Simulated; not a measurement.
Cu₃Pt: single-point calculation

System: Cu₃Pt (4 atoms in the cell).
Method: DFT r2SCAN, scalar-relativistic, plane waves, PAW, no spin polarisation.

The structure derives from an entry of the Crystallography Open Database. It belongs to a series of runs on one base structure; here: the same crystal in its conventional cell.

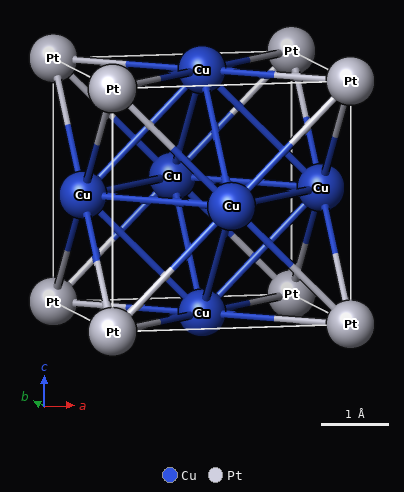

Figure 1. The input geometry (ball-and-stick view of the cell of the calculation, seen slightly off an axis). An atom can appear more than once, as a periodic image.

Input file
```yaml
crystal:
  lattice:
    - [3.6836389687, 0.0, 0.0]
    - [0.0, 3.6836389687, 0.0]
    - [0.0, 0.0, 3.6836389687]
  atoms:
    - { symbol: Cu, position: [0.0, 0.5, 0.5] }
    - { symbol: Cu, position: [0.5, 0.0, 0.5] }
    - { symbol: Cu, position: [0.5, 0.5, 0.0] }
    - { symbol: Pt, position: [0.0, 0.0, 0.0] }
basis:
  ecutwfc: 500
kpoints:
  mp_grid: { grid: [14, 14, 14] }
hamiltonian:
  xc: r2scan
scf:
  occupations: { method: gaussian, width: 0.1 }
output:
  forces: true
  stress: true
  eigenvalues: true
```

Hardware: 1 thread of Intel Xeon @ 2.50GHz (Skylake/Cascade Lake), 16 GiB of memory available, shared host.

Launched with:
```bash
dft run input.yaml --threads 1 --pin off --max-ram 2560MiB --backend cpu --events-out ev --progress --plain --runs-dir out
```

Log
```
Engine: dft, x86_64-unknown-linux-gnu
Pseudopotentials: kind: paw
Pseudopotential: Cu, paw, valence charge 19, recommended cutoff 500 eV (meta_gga), Cu.paw
Pseudopotential: Pt, paw, valence charge 18, recommended cutoff 500 eV (meta_gga), Pt.paw
Functional definition: r2SCAN
  parameter k0 = 0.174
  parameter k1 = 0.065
  parameter a1 = 4.9479
  exchange = r2scan_x(k0 = k0, k1 = k1, a1 = a1)
  correlation = r2scan_c
Crystal: 4 atoms, lattice volume = 49.984 Å³
Basis set: ecut = 500 eV, 1309 PW (Γ), exchange–correlation on 108×108×108 points (64 copies of the dense FFT grid, shifted against one another)
Bands: 45, of which v1, the nominal top of the filled ones, is band 38 counted from 1 (37 counted from 0)
Symmetry: 48 space group operations
Space group: Pm-3m (ITA 221), of the structure as read, at distance tolerance 3.7e-5 Å
k-points: 120 of 2744
Non-local potential: Cu, projectors of the file, l = 0: 3, l = 1: 2, l = 2: 3, l = 3: 1
Non-local potential: Pt, projectors of the file, l = 0: 3, l = 1: 2, l = 2: 2, l = 3: 1
PAW form: soft (Blöchl's): semilocal exchange-correlation on the pseudo side does not see the compensation charge
PAW frozen core: Cu, regenerated for the run's functional (the file was generated under x = pbe(κ = 0.804, μ = 0.2195149727645171), c = pbe(β = 0.06672455060314922))
PAW frozen core: Pt, regenerated for the run's functional (the file was generated under x = pbe(κ = 0.804, μ = 0.2195149727645171), c = pbe(β = 0.06672455060314922))
PAW one-centre angular grid: Cu, 590 points (default); XC on 160 Gauss nodes
PAW one-centre angular grid: Pt, 590 points (default); XC on 160 Gauss nodes
Initial density: superposition of atomic densities (neutral atoms: chi_scale 0, normalization atom), corrected by the library's trained network
Initial wavefunctions: pseudopotential atomic-orbital guess
Functional: x = r2scan, c = r2scan; τ floored in thin density (d = 2e-4 eV/Å³)
SCF iter   1: F=—  HF=-32431.204305 eV  |F-HF|=—  |Δ(HF+E_count)|=         —  Δρ=3.68e-2  dr2=3.77e-1  dr2_τ=1.16e-2  ethr=1.77e-3  ⟨swp⟩=5.4  Hψ=17329  notcnv=0  defer=77
preconditioner: auto → Kerker (q_TF=auto, 2.919 Å⁻¹)  [metal: Δε(μ)=0.062 eV  Ē_g=10.517 eV  σ=0.100 eV  W_gap=0.34  n_scr=18 (ndim 8)  ℏωp=34.4 eV  f_vac=0.000  D(μ)=1.14/eV (n_scr^D=6)]
SCF iter   2: F=—  HF=-32431.172639 eV  |F-HF|=—  |Δ(HF+E_count)|=   3.17e-2  Δρ=1.48e-2  dr2=8.21e-2  dr2_τ=4.96e-3  ethr=5.03e-4  ⟨swp⟩=2.0  Hψ=9282  notcnv=0  defer=243
SCF iter   3: F=—  HF=-32431.146572 eV  |F-HF|=—  |Δ(HF+E_count)|=   2.61e-2  Δρ=1.06e-2  dr2=3.52e-2  dr2_τ=1.61e-3  ethr=1.09e-4  ⟨swp⟩=2.1  Hψ=8524  notcnv=0  defer=243
SCF iter   4: F=—  HF=-32431.140975 eV  |F-HF|=—  |Δ(HF+E_count)|=   5.60e-3  Δρ=3.70e-3  dr2=4.91e-3  dr2_τ=1.34e-4  ethr=4.69e-5  ⟨swp⟩=1.0  Hψ=6045  notcnv=0  defer=243
SCF iter   5: F=—  HF=-32431.140305 eV  |F-HF|=—  |Δ(HF+E_count)|=   6.70e-4  Δρ=9.09e-4  dr2=3.46e-4  dr2_τ=9.52e-6  ethr=6.54e-6  ⟨swp⟩=2.1  Hψ=6883  notcnv=0  defer=243
SCF iter   6: F=—  HF=-32431.140635 eV  |F-HF|=—  |Δ(HF+E_count)|=   3.30e-4  Δρ=2.49e-4  dr2=2.78e-5  dr2_τ=3.61e-6  ethr=4.61e-7  ⟨swp⟩=2.0  Hψ=8013  notcnv=0  defer=243
SCF iter   7: F=—  HF=-32431.140640 eV  |F-HF|=—  |Δ(HF+E_count)|=   5.45e-6  Δρ=8.11e-5  dr2=6.44e-6  dr2_τ=3.09e-7  ethr=3.71e-8  ⟨swp⟩=2.0  Hψ=8041  notcnv=0  defer=243
SCF iter   8: F=—  HF=-32431.140641 eV  |F-HF|=—  |Δ(HF+E_count)|=   1.10e-6  Δρ=1.89e-5  dr2=2.84e-7  dr2_τ=1.69e-8  ethr=8.59e-9  ⟨swp⟩=2.0  Hψ=7635  notcnv=0  defer=243
SCF iter   9: F=-32431.140641 eV  HF=-32431.140641 eV  |F-HF|=2.57e-8  |Δ(HF+E_count)|=   1.65e-7  Δρ=7.65e-6  dr2=3.75e-8  dr2_τ=6.01e-10  ethr=1.33e-10  ⟨swp⟩=8.3  Hψ=22906  notcnv=0
SCF 1 converged in 9 iterations: F = -32431.140641 eV  dr2 = 3.75e-8
  greatest PAW one-centre occupation: 1.000 electrons in one spin orbital (limit 2), on the Pt atom at site 3 (counted from 0), in its partial waves of l = 0
```

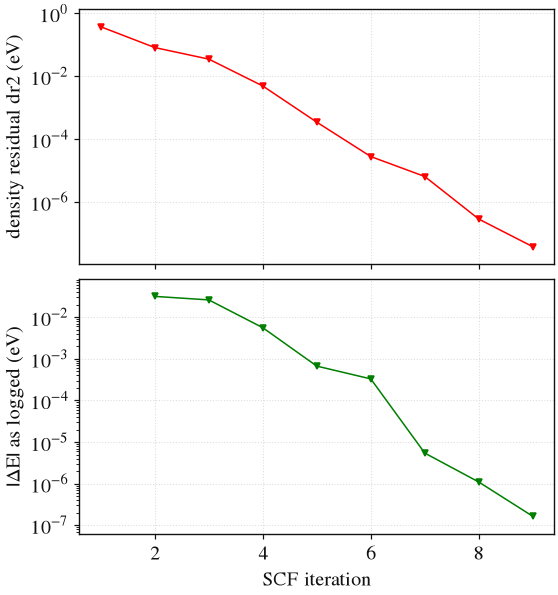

Figure 2. Convergence of the self-consistent field: density residual dr2 and size of the energy change against the SCF iteration. The residual falls at every step.

```
SCF converged after 9 iterations
Free energy (F): -32431.140641 eV
Harris-Foulkes:  -32431.140641 eV  (|F-HF|=2.57e-8)
Internal energy: -32431.134163 eV  (E = F + TS)
E sigma→0 (E₀):  -32431.137402 eV
Entropy (-TS):   -0.006479 eV (-1.620 meV/atom)
Fermi energy:    18.422012 eV
--- Per-component energies (eV) ---
  E_band       = -1254.388641
  E_kinetic    = 1539.227251
  E_local      = -13729.637331  (includes V_loc(G=0)·N_el)
  E_nonlocal   = 1393.519965
  E_hartree    = 5992.901044
  E_xc         = -501.936645
  E_vxc        = -711.929264  (∫ρ·V_xc dr)
  E_paw        = -14518.940562  (= ΣΔE_a)
  E_vpaw       = -1779.764013  (= ΣTr[D̂ρ^β])
  E_aug_tail   = 0.000473  (compensation charges beyond the density's cutoff)
  E_vtau       = 48.390378  (kinetic-family band-sum trace: ∫τ·v_τ [+ j·A + Jᵃ·Aᵃ] dr)
  E_ewald      = -12605.133539
  E_core_change = -1.134818  (= ΣΔE_core)
  E_smearing   = -0.006479  (= −TS)
  E_closure    = 0.000000  (closes the sum)
  Σ components = -32431.140641   (vs F -32431.140641, Δ=0.00e0)
--- Forces (eV/Å), atoms counted from 1 ---
  atom   1  Cu     0.00000000    -0.00000000     0.00000000
  atom   2  Cu     0.00000000    -0.00000000     0.00000000
  atom   3  Cu     0.00000000     0.00000000     0.00000000
  atom   4  Pt    -0.00000000    -0.00000000    -0.00000000
  max |Σ_I F_I| component: 2.22e-28 eV/Å
--- Stress (GPa, compression-positive) ---
        0.055893      -0.000000       0.000000
       -0.000000       0.055893       0.000000
        0.000000       0.000000       0.055893
  P = ⅓ Tr σ = 0.0559 GPa (0.559 kbar)
--- Band table (eV; the first three rows and the last of 120) ---
  k-point 0: bands = ["-97.5912", "-97.5807", "-97.5807", "-81.5599", "-53.4489", "-53.4489", "-53.4489", "-53.4047", "-53.4047", "-53.4047", "-53.3885", "-53.3885", "-53.3885", "-35.1981", "-35.1981", "-35.1981", "8.7657", "12.6667", "12.6667", "13.5822", "13.5822", "13.5822", "13.8547", "15.6234", "15.6234", "15.6234", "16.5382", "16.5382", "16.9911", "17.1635", "17.1635", "17.1635", "17.6919", "17.6919", "18.3251", "18.3251", "18.3251", "20.4298", "20.4298", "20.4298", "26.0241", "27.9919", "27.9919", "30.8053", "30.8053"]
  k-point 1: bands = ["-97.5911", "-97.5809", "-97.5807", "-81.5598", "-53.4485", "-53.4485", "-53.4482", "-53.4048", "-53.4048", "-53.4048", "-53.3893", "-53.3888", "-53.3888", "-35.1986", "-35.1981", "-35.1981", "8.8335", "12.6983", "12.6998", "13.6019", "13.6054", "13.6054", "13.8724", "15.6008", "15.6402", "15.6402", "16.5197", "16.5445", "16.9746", "17.0955", "17.0955", "17.1636", "17.6501", "17.6681", "18.1491", "18.1491", "18.3225", "20.0871", "20.6917", "20.6917", "26.2230", "27.9265", "28.2558", "30.7575", "30.7964"]
  k-point 2: bands = ["-97.5908", "-97.5812", "-97.5807", "-81.5598", "-53.4474", "-53.4474", "-53.4461", "-53.4052", "-53.4052", "-53.4048", "-53.3915", "-53.3896", "-53.3896", "-35.2001", "-35.1981", "-35.1981", "9.0349", "12.7877", "12.7898", "13.6596", "13.6749", "13.6749", "13.9256", "15.5349", "15.6905", "15.6905", "16.4654", "16.5626", "16.8865", "16.8865", "16.9238", "17.1637", "17.5207", "17.6020", "17.8002", "17.8002", "18.3155", "19.2867", "21.3074", "21.3074", "26.5370", "27.7450", "29.0997", "30.6237", "30.6237"]
  k-point 119: bands = ["-97.5842", "-97.5842", "-97.5842", "-81.5595", "-53.4742", "-53.4347", "-53.4347", "-53.4347", "-53.3997", "-53.3997", "-53.3842", "-53.3842", "-53.3842", "-35.2053", "-35.2053", "-35.2053", "12.5808", "12.5808", "12.5808", "13.3756", "15.2824", "15.2824", "15.5640", "15.5640", "15.5640", "15.6516", "15.6516", "15.6516", "17.0202", "17.0202", "17.0202", "17.5801", "17.6057", "17.6057", "17.6057", "17.8892", "17.8892", "18.0526", "18.0526", "18.0526", "22.4584", "24.3413", "24.3413", "24.3413", "38.1684"]
```

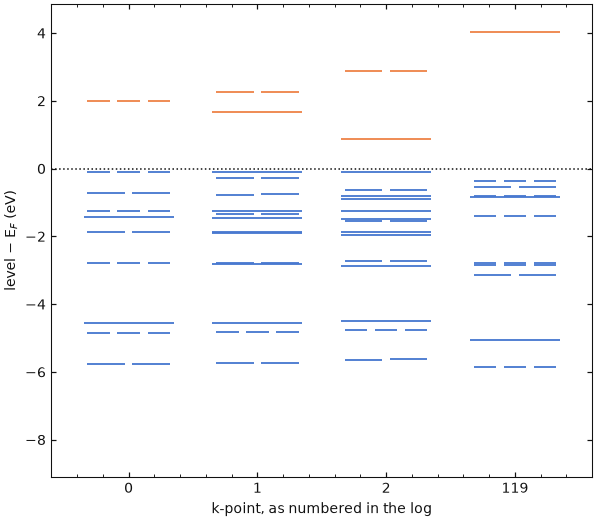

Figure 3. Kohn–Sham levels near the Fermi level (dotted) at the few k-points that the log prints; levels within 0.02 eV of each other stand side by side. The system is metallic on the full mesh.

Key numbers

- outcome: converged
- space group (tolerance 0.01 Å): Pm-3m (221)
- electrons treated: 75
- free energy: −32431.1406 eV
- Fermi energy: 18.422 eV
- gap on the k-point mesh: none (metallic)
- pressure: 0.06 GPa
- largest force (length of the vector): under 0.001 eV/Å
- wall time: 35 s
- peak memory: 0.65 GiB

Notes

Spin–orbit coupling is left out, which matters for Pt.
